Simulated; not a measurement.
Input of the run:

```
crystal:
  lattice:
    - [3.4693918852, 0.0, 0.0]
    - [0.0, 3.4693918852, 0.0]
    - [0.0, 0.0, 5.289040472]
  atoms:
    - { symbol: Hf, position: [0.5, 0.5, 0.5] }
    - { symbol: Hf, position: [0.0, 0.0, 0.0] }
    - { symbol: O, position: [0.0, 0.5, 0.6981145451] }
    - { symbol: O, position: [0.5, 0.0, 0.8018854549] }
    - { symbol: O, position: [0.5, 0.0, 0.3018854549] }
    - { symbol: O, position: [0.0, 0.5, 0.1981145451] }
kpoints:
  mp_grid: { grid: [8, 8, 6] }
  band_path:
    path:
      - [0.0, 0.0, 0.0]
      - [0.0, 0.5, 0.0]
      - [0.5, 0.5, 0.0]
      - [0.0, 0.0, 0.5]
      - [0.0, 0.5, 0.5]
      - [0.5, 0.5, 0.5]
    npoints: 1
hamiltonian:
  xc: pbe
scf:
  occupations: { method: fermi_dirac, width: 0.02 }
  n_extra_bands: 5
output:
  forces: true
  stress: true
  eigenvalues: true
```

Launched with:
```bash
dft run input.yaml --threads 2 --pin off --max-ram 29491MiB --backend cpu --events-out ev --progress --plain --runs-dir out
```

What will the density of states look like?

There is a gap; over the k points computed it is 4.71 eV (indirect; the smallest direct gap is 4.79 eV). The upper group of valence states starts about 5.9 eV under the valence-band top, with a gap beneath it; it holds about 24 electrons a cell.

The cell is at 19 GPa in this functional. Spin-orbit coupling is left out, which matters for Hf.

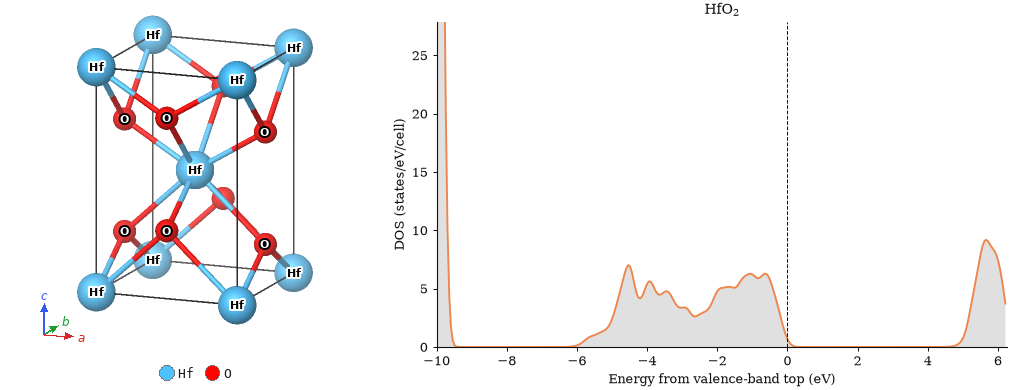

Density of states, beside the structure. Energies are counted from the top of the valence band. The curve is built from the levels of the k mesh with Gaussians 0.3 eV wide, which also blur the band edges.

The PBE single point behind this (6 atoms in its input) took 3.6 s on 2 threads of AMD EPYC 7R13 (Zen 3), with a peak memory of 0.56 GiB. The host was shared, so the time is rough. The program was a development build.
